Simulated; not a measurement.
**Mg (Magnesium): how the settings move a relaxation**

Aim: see which settings change the result for Mg (Magnesium), by how much, and at what cost.

Program: an electronic-structure code. Level of theory: reference: DFT, LDA, PAW with the program's default frozen-core files, scalar-relativistic; relaxation of cell and atoms. These are calculated values, not measurements.

**Experimental background.**

Magnesium, hexagonal close-packed (P6₃/mmc)

Q: What is the spacing of the hexagonal planes?
A: STEM fringes in the Mg layers of a Mg/Co multilayer give c/2 = 0.26 ± 0.01 nm, matching bulk Mg [3]. This agrees with the hexagonal close-packed structure but is too coarse to test a computed c.

Q: How stiff is it?
A: Nanoindentation of a diamond-polished polycrystal gives a Young modulus of 38 ± 2 GPa [2], below the usual 45 GPa or so.

Q: How well does it conduct?
A: At room temperature, a film on glass has a resistivity of 5.69 ± 0.06 μΩ cm, above the usual 4.4 μΩ cm or so, probably because of surface oxide or impurities [1]. Phonons and defects supply all of this, so a static, perfect crystal would show none.

Q: What do core-level spectra show?
A: XPS of an argon-sputtered film puts Mg 2p at 48.7 eV [6], a doubtful value about 1 eV below the usual one. In ball-milled Mg(B₃H₈)₂–MgH₂, a small, broad X-ray absorption peak near 1300 eV is assigned to metallic Mg at the surface [5].

Q: How does its deposition compare with sodium's?
A: In tetrahydrofuran, cyclic voltammetry places Mg deposition 0.57 V above that of Na [4], which is not a difference of standard potentials.

Sources

[1] "The highly tunable Mg-Ni-H switchable mirror system" (2005, arXiv:cond-mat/0503147)
[2] "Enhancing Magnesium Bioactivity for Biomedical Applications: Effects of Laser Texturing and Sandblasting on Surface Properties" (2024, doi:10.3390/ma17204978)
[3] "Investigation of the thermal stability of Mg/Co periodic multilayers for EUV applications" (2011, arXiv:1112.1292)
[4] "Magnesium-Sodium Hybrid Battery With High Voltage, Capacity and Cyclability" (2018, doi:10.3389/fchem.2018.00611)
[5] "Thermal Conversion of Unsolvated Mg(B3H8)2 to BH4– in the Presence of MgH2" (2021, doi:10.1021/acsaem.1c00159)
[6] "Destabilized Passivation Layer on Magnesium-Based Intermetallics as Potential Anode Active Materials for Magnesium Ion Batteries" (2019, doi:10.3389/fchem.2019.00007)

The runs below aren't set against these values.

### 1 The starting structure

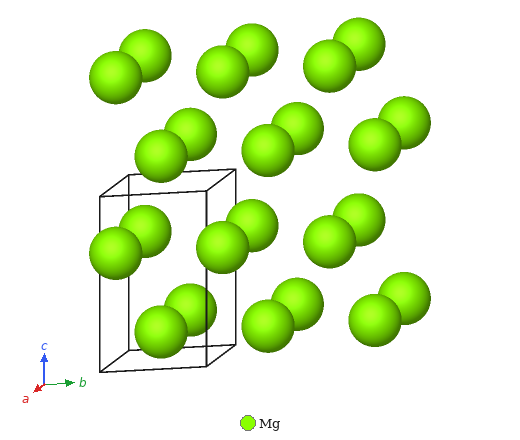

The starting structure, seen slightly off an axis (magnesium green). 2×3×2 cells are drawn.

Structure file:

```cif
data_structure
_symmetry_space_group_name_H-M 'P 1'
_symmetry_Int_Tables_number 1
_cell_length_a 3.2093
_cell_length_b 3.2093
_cell_length_c 5.2103
_cell_angle_alpha 90.000
_cell_angle_beta 90.000
_cell_angle_gamma 120.000
_cell_volume 46.47
loop_
_atom_site_label
_atom_site_type_symbol
_atom_site_fract_x
_atom_site_fract_y
_atom_site_fract_z
_atom_site_occupancy
Mg1 Mg 0.33333 0.66667 0.25000 1
Mg2 Mg 0.66667 0.33333 0.75000 1
```

### 2 Baseline

File input.yaml:

```yaml
crystal:
  lattice:
    - [3.20930000001, 0.0, 0.0]
    - [-1.60465000001, 2.77933532838, 0.0]
    - [0.0, 0.0, 5.2103]
  atoms:
    - { symbol: Mg, position: [0.333333333333, 0.666666666667, 0.25] }
    - { symbol: Mg, position: [0.666666666667, 0.333333333333, 0.75] }
kpoints:
  mp_grid: { grid: [12, 12, 8] }
scf:
  occupations: { method: fermi_dirac, width: 0.1 }
hamiltonian:
  xc: lda
  pseudopotentials: { kind: paw }
relax:
  f_tol: 0.002
  max_steps: 80
  cell: {}
output:
  forces: true
  stress: true
  write_density: true
  write_potential: true
  elf: true
  volumetric_format: npy
```

Started as:

```console
> dft run input.yaml --threads 1 --pin off --max-ram 3072MiB --backend cpu --events-out ev --progress --plain --runs-dir out
```

Excerpt of the output:

```text
[...]
Basis set: ecut = 420 eV, 941 PW (Γ)
[...]
k-points: 95 of 1152
[...]
SCF iter   1: F=—  HF=-3803.198157 eV  |F-HF|=—  |Δ(HF+E_count)|=         —  Δρ=6.06e-3  dr2=6.14e-3  ethr=1.77e-3  ⟨swp⟩=5.0  Hψ=6778  notcnv=0
preconditioner: auto → none  [metal: Δε(μ)=0.031 eV  Ē_g=6.830 eV  σ=0.100 eV  W_gap=0.08  n_scr=8 (ndim 8)  ℏωp=10.9 eV  f_vac=0.000  D(μ)=0.90/eV (n_scr^D=2)  sad-step TF]
SCF iter   2: F=—  HF=-3803.190894 eV  |F-HF|=—  |Δ(HF+E_count)|=   7.26e-3  Δρ=2.48e-3  dr2=1.49e-3  ethr=3.07e-5  ⟨swp⟩=2.0  Hψ=2911  notcnv=0
[...]
relax step   1: F+E_penalty+E_count = -3803.19039143 eV  Δ(F+E_penalty+E_count) = +0.000e0 eV  max|allowed force component| = 3.932e-17 eV/Å  Δτ_max = 0.0000 Å  P = -2.470 GPa  Ω = 46.474 Å³  (6 SCF iters, dr2 threshold 1.00e-7 eV, accepted)
[...]
Basis set: ecut = 420 eV, 845 PW (Γ)
[...]
relax step   2: F+E_penalty+E_count = -3803.21643127 eV  Δ(F+E_penalty+E_count) = -2.604e-2 eV  max|allowed force component| = 4.857e-17 eV/Å  Δτ_max = 0.0000 Å  P = -0.602 GPa  Ω = 43.919 Å³  energy of the carried Pulay correction = +5.247e-5 eV  (3 SCF iters
[...]
relax step   3: F+E_penalty+E_count = -3803.21802441 eV  Δ(F+E_penalty+E_count) = -1.593e-3 eV  max|allowed force component| = 3.469e-17 eV/Å  Δτ_max = 0.0000 Å  P = +0.098 GPa  Ω = 43.132 Å³  energy of the carried Pulay correction = +6.952e-5 eV  (3 SCF iters
[...]
relax step   4: F+E_penalty+E_count = -3803.21805832 eV  Δ(F+E_penalty+E_count) = -3.392e-5 eV  max|allowed force component| = 4.279e-17 eV/Å  Δτ_max = 0.0000 Å  P = +0.006 GPa  Ω = 43.232 Å³  energy of the carried Pulay correction = +6.742e-5 eV  (3 SCF iters
[...]
SCF iter   3: F=—  HF=-3803.218006 eV  |F-HF|=—  |Δ(HF+E_count)|=   4.14e-9  Δρ=1.09e-6  dr2=6.10e-11  ethr=7.72e-12  ⟨swp⟩=2.1  Hψ=2304  notcnv=0
SCF iter   4: F=-3803.218006 eV  HF=-3803.218006 eV  |F-HF|=1.36e-12  |Δ(HF+E_count)|=  2.02e-10  Δρ=2.33e-8  dr2=1.31e-13  ethr=1.00e-12  ⟨swp⟩=5.2  Hψ=5084  notcnv=0
[...]
relax step   5: F+E_penalty+E_count = -3803.21800573 eV  Δ(F+E_penalty+E_count) = +5.260e-5 eV  max|allowed force component| = 4.279e-17 eV/Å  Δτ_max = 0.0000 Å  P = +0.005 GPa  Ω = 43.232 Å³  stress off target by 1.58e-2 GPa  SCF on the basis re-selected at t
[...]
SCF converged after 4 iterations
Free energy (F): -3803.218006 eV
[...]
E sigma→0 (E₀):  -3803.204771 eV
[...]
Fermi energy:    5.922502 eV
[...]
  P = ⅓ Tr σ = 0.0049 GPa (0.049 kbar)
[...]
--- Relaxed structure (4 steps of the walk, 4 accepted, 1 SCFs on fresh bases) ---
[...]
```

Run time: 5.4 s. Hardware: 1 thread of Intel Xeon 6975P-C (Granite Rapids), shared host; peak memory 0.4 GiB.

### 3 Changed: dr2_threshold 1.0e-11

Edit input.yaml of step 2 so:

```diff
@@ -12,2 +12,3 @@
   occupations: { method: fermi_dirac, width: 0.1 }
+  convergence: { dr2_threshold: 1.0e-11 }
 hamiltonian:
@@ -22,5 +23 @@
   stress: true
-  write_density: true
-  write_potential: true
-  elf: true
-  volumetric_format: npy
```

Started as:

```console
> dft run input.yaml --threads 1 --pin off --max-ram 3072MiB --backend cpu --events-out ev --progress --plain --runs-dir out
```

Standard output:

```text
Engine: dft
Pseudopotentials: kind: paw
Pseudopotential: Mg, paw, valence charge 10, recommended cutoff 420 eV (normal), Mg.paw
Functional definition: SPW92
  exchange = slater_x
  correlation = pw_c
Crystal: 2 atoms, lattice volume = 46.474 Å³
Basis set: ecut = 420 eV, 941 PW (Γ)
Bands: 14, of which v1, the nominal top of the filled ones, is band 10 counted from 1 (9 counted from 0)
Symmetry: 24 space group operations
Space group: P63/mmc (ITA 194), of the structure as read, at distance tolerance 3.6e-5 Å
k-points: 95 of 1152
Non-local potential: Mg, projectors of the file, l = 0: 3, l = 1: 2, l = 2: 1
PAW form: soft (Blöchl's): semilocal exchange-correlation on the pseudo side does not see the compensation charge
PAW frozen core: Mg, regenerated for the run's functional, and the local potential with it (the file was generated under x = pbe(κ = 0.804, μ = 0.2195149727645171), c = pbe(β = 0.06672455060314922))
PAW one-centre angular grid: Mg, 110 points (default); XC on 64 Gauss nodes
Initial density: superposition of atomic densities (neutral atoms: chi_scale 0, normalization atom), corrected by the library's trained network
Initial wavefunctions: pseudopotential atomic-orbital guess
Functional: x = slater, c = lda
SCF iter   1: F=—  HF=-3803.198157 eV  |F-HF|=—  |Δ(HF+E_count)|=         —  Δρ=6.06e-3  dr2=6.14e-3  ethr=1.77e-3  ⟨swp⟩=5.0  Hψ=6778  notcnv=0
preconditioner: auto → none  [metal: Δε(μ)=0.031 eV  Ē_g=6.830 eV  σ=0.100 eV  W_gap=0.08  n_scr=8 (ndim 8)  ℏωp=10.9 eV  f_vac=0.000  D(μ)=0.90/eV (n_scr^D=2)  sad-step TF]
SCF iter   2: F=—  HF=-3803.190894 eV  |F-HF|=—  |Δ(HF+E_count)|=   7.26e-3  Δρ=2.48e-3  dr2=1.49e-3  ethr=3.07e-5  ⟨swp⟩=2.0  Hψ=2911  notcnv=0
SCF iter   3: F=—  HF=-3803.190379 eV  |F-HF|=—  |Δ(HF+E_count)|=   5.14e-4  Δρ=4.17e-4  dr2=7.68e-5  ethr=7.44e-6  ⟨swp⟩=2.0  Hψ=2090  notcnv=0
SCF iter   4: F=—  HF=-3803.190391 eV  |F-HF|=—  |Δ(HF+E_count)|=   1.14e-5  Δρ=4.22e-5  dr2=3.23e-7  ethr=3.84e-7  ⟨swp⟩=1.0  Hψ=1330  notcnv=0
SCF iter   5: F=—  HF=-3803.190391 eV  |F-HF|=—  |Δ(HF+E_count)|=   6.75e-7  Δρ=6.40e-6  dr2=6.70e-9  ethr=1.62e-9  ⟨swp⟩=2.0  Hψ=2299  notcnv=0
SCF iter   6: F=—  HF=-3803.190391 eV  |F-HF|=—  |Δ(HF+E_count)|=   1.17e-8  Δρ=4.43e-7  dr2=3.08e-11  ethr=3.35e-11  ⟨swp⟩=2.0  Hψ=2322  notcnv=0
SCF iter   7: F=-3803.190391 eV  HF=-3803.190391 eV  |F-HF|=4.55e-13  |Δ(HF+E_count)|=  6.64e-11  Δρ=2.22e-8  dr2=7.89e-14  ethr=1.00e-12  ⟨swp⟩=5.0  Hψ=4855  notcnv=0
SCF 1 converged in 7 iterations: F = -3803.190391 eV  dr2 = 7.89e-14
relax step   1: F+E_penalty+E_count = -3803.19039143 eV  Δ(F+E_penalty+E_count) = +0.000e0 eV  max|allowed force component| = 3.932e-17 eV/Å  Δτ_max = 0.0000 Å  P = -2.470 GPa  Ω = 46.474 Å³  (7 SCF iters, accepted)
Crystal: 2 atoms, lattice volume = 43.919 Å³
Basis set: ecut = 420 eV, 845 PW (Γ)
Initial density: handed on by an earlier stage of this run
Initial wavefunctions: those handed on with the density
iter 1 solved again at ethr=8.48e-7 eV; its pass at ethr=3.10e-3 eV (dr2=1.70e-4 eV) is discarded
SCF iter   1: F=—  HF=-3803.216614 eV  |F-HF|=—  |Δ(HF+E_count)|=         —  Δρ=6.21e-4  dr2=1.72e-4  ethr=8.48e-7  ⟨swp⟩=2.5  Hψ=10434  notcnv=0
preconditioner: auto → none  [metal: Δε(μ)=0.043 eV  Ē_g=7.068 eV  σ=0.100 eV  W_gap=0.11  n_scr=8 (ndim 8)  ℏωp=11.2 eV  f_vac=0.000  D(μ)=0.83/eV (n_scr^D=2)]
SCF iter   2: F=—  HF=-3803.216473 eV  |F-HF|=—  |Δ(HF+E_count)|=   1.41e-4  Δρ=2.78e-4  dr2=3.43e-5  ethr=8.48e-7  ⟨swp⟩=1.1  Hψ=1343  notcnv=0
SCF iter   3: F=—  HF=-3803.216433 eV  |F-HF|=—  |Δ(HF+E_count)|=   4.03e-5  Δρ=1.42e-5  dr2=3.97e-8  ethr=1.72e-7  ⟨swp⟩=2.0  Hψ=1516  notcnv=0
SCF iter   4: F=—  HF=-3803.216431 eV  |F-HF|=—  |Δ(HF+E_count)|=   1.75e-6  Δρ=2.36e-6  dr2=8.33e-10  ethr=1.99e-10  ⟨swp⟩=2.0  Hψ=2312  notcnv=0
SCF iter   5: F=—  HF=-3803.216431 eV  |F-HF|=—  |Δ(HF+E_count)|=   3.19e-9  Δρ=4.60e-7  dr2=7.09e-11  ethr=4.16e-12  ⟨swp⟩=2.0  Hψ=2301  notcnv=0
SCF iter   6: F=-3803.216431 eV  HF=-3803.216431 eV  |F-HF|=9.09e-13  |Δ(HF+E_count)|=  7.00e-11  Δρ=2.71e-8  dr2=1.07e-13  ethr=1.00e-12  ⟨swp⟩=5.0  Hψ=5177  notcnv=0
SCF 2 converged in 6 iterations: F = -3803.216431 eV  dr2 = 1.07e-13
relax step   2: F+E_penalty+E_count = -3803.21643125 eV  Δ(F+E_penalty+E_count) = -2.604e-2 eV  max|allowed force component| = 8.095e-17 eV/Å  Δτ_max = 0.0000 Å  P = -0.602 GPa  Ω = 43.919 Å³  energy of the carried Pulay correction = +5.247e-5 eV  (6 SCF iters, accepted)
Crystal: 2 atoms, lattice volume = 43.132 Å³
iter 1 solved again at ethr=1.55e-7 eV; its pass at ethr=3.10e-3 eV (dr2=3.10e-5 eV) is discarded
SCF iter   1: F=—  HF=-3803.218049 eV  |F-HF|=—  |Δ(HF+E_count)|=         —  Δρ=2.48e-4  dr2=2.93e-5  ethr=1.55e-7  ⟨swp⟩=2.8  Hψ=10259  notcnv=0
preconditioner: auto → none  [metal: Δε(μ)=0.039 eV  Ē_g=7.141 eV  σ=0.100 eV  W_gap=0.10  n_scr=8 (ndim 8)  ℏωp=11.3 eV  f_vac=0.000  D(μ)=0.79/eV (n_scr^D=2)]
SCF iter   2: F=—  HF=-3803.218031 eV  |F-HF|=—  |Δ(HF+E_count)|=   1.84e-5  Δρ=1.10e-4  dr2=5.75e-6  ethr=1.47e-7  ⟨swp⟩=1.0  Hψ=1330  notcnv=0
SCF iter   3: F=—  HF=-3803.218024 eV  |F-HF|=—  |Δ(HF+E_count)|=   7.03e-6  Δρ=4.62e-6  dr2=4.53e-9  ethr=2.87e-8  ⟨swp⟩=2.0  Hψ=1487  notcnv=0
SCF iter   4: F=—  HF=-3803.218024 eV  |F-HF|=—  |Δ(HF+E_count)|=   5.79e-7  Δρ=9.49e-7  dr2=1.65e-10  ethr=2.27e-11  ⟨swp⟩=2.0  Hψ=2318  notcnv=0
SCF iter   5: F=-3803.218024 eV  HF=-3803.218024 eV  |F-HF|=6.37e-12  |Δ(HF+E_count)|=  2.34e-10  Δρ=1.32e-7  dr2=6.09e-12  ethr=1.00e-12  ⟨swp⟩=5.5  Hψ=5609  notcnv=0
SCF 3 converged in 5 iterations: F = -3803.218024 eV  dr2 = 6.09e-12
relax step   3: F+E_penalty+E_count = -3803.21802445 eV  Δ(F+E_penalty+E_count) = -1.593e-3 eV  max|allowed force component| = 4.857e-17 eV/Å  Δτ_max = 0.0000 Å  P = +0.098 GPa  Ω = 43.132 Å³  energy of the carried Pulay correction = +6.952e-5 eV  (5 SCF iters, accepted)
Crystal: 2 atoms, lattice volume = 43.232 Å³
iter 1 solved again at ethr=1.12e-9 eV; its pass at ethr=3.10e-3 eV (dr2=2.25e-7 eV) is discarded
SCF iter   1: F=—  HF=-3803.218059 eV  |F-HF|=—  |Δ(HF+E_count)|=         —  Δρ=2.65e-5  dr2=2.92e-7  ethr=1.12e-9  ⟨swp⟩=3.1  Hψ=10050  notcnv=0
preconditioner: auto → none  [metal: Δε(μ)=0.031 eV  Ē_g=7.129 eV  σ=0.100 eV  W_gap=0.08  n_scr=8 (ndim 8)  ℏωp=11.3 eV  f_vac=0.000  D(μ)=0.80/eV (n_scr^D=2)]
SCF iter   2: F=—  HF=-3803.218058 eV  |F-HF|=—  |Δ(HF+E_count)|=   2.75e-7  Δρ=1.18e-5  dr2=5.85e-8  ethr=1.12e-9  ⟨swp⟩=1.8  Hψ=1436  notcnv=0
SCF iter   3: F=—  HF=-3803.218058 eV  |F-HF|=—  |Δ(HF+E_count)|=   7.75e-8  Δρ=5.06e-7  dr2=3.32e-11  ethr=2.92e-10  ⟨swp⟩=2.0  Hψ=2257  notcnv=0
SCF iter   4: F=-3803.218058 eV  HF=-3803.218058 eV  |F-HF|=4.55e-12  |Δ(HF+E_count)|=  1.55e-11  Δρ=6.24e-8  dr2=1.48e-12  ethr=1.00e-12  ⟨swp⟩=5.1  Hψ=4871  notcnv=0
SCF 4 converged in 4 iterations: F = -3803.218058 eV  dr2 = 1.48e-12
relax step   4: F+E_penalty+E_count = -3803.21805833 eV  Δ(F+E_penalty+E_count) = -3.388e-5 eV  max|allowed force component| = 4.395e-17 eV/Å  Δτ_max = 0.0000 Å  P = +0.006 GPa  Ω = 43.232 Å³  energy of the carried Pulay correction = +6.742e-5 eV  (4 SCF iters, accepted)
Initial wavefunctions: pseudopotential atomic-orbital guess (no wavefunctions were taken with the density)
iter 1 solved again at ethr=1.58e-8 eV; its pass at ethr=3.10e-3 eV (dr2=3.15e-6 eV) is discarded
SCF iter   1: F=—  HF=-3803.218005 eV  |F-HF|=—  |Δ(HF+E_count)|=         —  Δρ=1.26e-5  dr2=8.22e-9  ethr=1.58e-8  ⟨swp⟩=4.0  Hψ=10894  notcnv=0
SCF iter   2: F=—  HF=-3803.218006 eV  |F-HF|=—  |Δ(HF+E_count)|=   2.44e-7  Δρ=5.62e-6  dr2=1.54e-9  ethr=4.11e-11  ⟨swp⟩=2.0  Hψ=2108  notcnv=0
SCF iter   3: F=—  HF=-3803.218006 eV  |F-HF|=—  |Δ(HF+E_count)|=   4.12e-9  Δρ=1.10e-6  dr2=6.15e-11  ethr=7.71e-12  ⟨swp⟩=2.1  Hψ=2306  notcnv=0
SCF iter   4: F=-3803.218006 eV  HF=-3803.218006 eV  |F-HF|=9.09e-13  |Δ(HF+E_count)|=  2.05e-10  Δρ=2.39e-8  dr2=1.36e-13  ethr=1.00e-12  ⟨swp⟩=5.0  Hψ=4843  notcnv=0
SCF 5 converged in 4 iterations: F = -3803.218006 eV  dr2 = 1.36e-13
relax step   5: F+E_penalty+E_count = -3803.21800573 eV  Δ(F+E_penalty+E_count) = +5.260e-5 eV  max|allowed force component| = 4.626e-17 eV/Å  Δτ_max = 0.0000 Å  P = +0.005 GPa  Ω = 43.232 Å³  stress off target by 1.58e-2 GPa  SCF on the basis re-selected at this cell (its energy is not comparable with the rows above)  (4 SCF iters)
basis re-selected at this cell: Δ(F+E_penalty+E_count) = +5.260e-5 eV, ΔP = -0.001 GPa vs the last step (what re-selecting the basis moved, of the pressure what is left beyond the Pulay correction that the steps carried, after the strain that the cell walked since its last selection, with what the two solves' SCF thresholds leave and, on support functions, any second-order correction that the steps lacked; it is no measure of the basis error at this ecutwfc). This SCF's stress stands 1.58e-2 GPa from its target on what of the cell is left free (relax.cell.stress_tol is 5.00e-2 GPa) and its largest allowed force component is 4.63e-17 eV/Å (relax.f_tol is 2.00e-3 eV/Å): within both
SCF converged after 4 iterations
Free energy (F): -3803.218006 eV
Harris-Foulkes:  -3803.218006 eV  (|F-HF|=9.09e-13)
Internal energy: -3803.191537 eV  (E = F + TS)
E sigma→0 (E₀):  -3803.204771 eV
Entropy (-TS):   -0.026469 eV (-13.234 meV/atom)
Fermi energy:    5.922502 eV
--- Per-component energies (eV) ---
  E_band       = -705.271780
  E_kinetic    = 151.170326
  E_local      = -3192.894115  (includes V_loc(G=0)·N_el)
  E_nonlocal   = 193.227917
  E_hartree    = 1137.239711
  E_xc         = -56.837662
  E_vxc        = -73.891942  (∫ρ·V_xc dr)
  E_paw        = -542.536027  (= ΣΔE_a)
  E_vpaw       = -57.363385  (= ΣTr[D̂ρ^β])
  E_aug_tail   = 0.000001  (compensation charges beyond the density's cutoff)
  E_ewald      = -1492.862647
  E_core_change = 0.300959  (= ΣΔE_core)
  E_smearing   = -0.026469  (= −TS)
  E_closure    = 0.000000  (closes the sum)
  Σ components = -3803.218006   (vs F -3803.218006, Δ=0.00e0)
--- Forces (eV/Å), atoms counted from 1 ---
  atom   1  Mg    -0.00000000     0.00000000    -0.00000000
  atom   2  Mg     0.00000000    -0.00000000     0.00000000
  max |Σ_I F_I| component: 1.85e-17 eV/Å
--- Stress (GPa, compression-positive) ---
        0.015237       0.000000      -0.000000
        0.000000       0.015237       0.000000
       -0.000000       0.000000      -0.015825
  P = ⅓ Tr σ = 0.0049 GPa (0.049 kbar)
--- Relaxed structure (4 steps of the walk, 4 accepted, 1 SCFs on fresh bases) ---
  F+E_penalty+E_count = -3803.21800573 eV   max|allowed force component| = 4.626e-17 eV/Å   (the final SCF, on the basis selected at the relaxed cell)
  cell:  # Å, volume = 43.2322 Å³
    - [3.1480291349929135, 2.8315197317392184e-12, -1.6045364244155374e-33]
    - [-1.574014567498909, 2.7262732027559995, -9.102634090273251e-35]
    - [-2.9771035542570318e-33, -1.6746207492695806e-33, 5.037316531823014]
  atoms:
    - { symbol: Mg, position: [0.3333333333333333, 0.6666666666666666, 0.24999999999999994] }
    - { symbol: Mg, position: [0.6666666666666667, 0.3333333333333333, 0.7499999999999998] }
```

It took 6.3 s on 1 thread of Intel Xeon 6975P-C (Granite Rapids), shared host; peak memory 0.39 GiB.

With the changed convergence setting the energy agrees within 0.5 meV/atom.

### 4 Side by side

| run | ending | energy change | pressure (GPa) | gap (eV) | force (eV/Å) | cycles | time |
| --- | --- | --- | --- | --- | --- | --- | --- |
| reference | converged | 0 | 0.0 | 0.00 | 0.00 | 19 | 5.4 s |
| 1: dr2_threshold 1.0e-11 | converged | 0.0 meV/atom | 0.0 | 0.00 | 0.00 | 26 | 6.3 s |

Times don't compare one to one where runs were asked for different outputs or read a saved state (see the inputs); cycles may leave out searches for a lower state.

Same state: the changed convergence setting leaves the energy within 0.5 meV/atom.
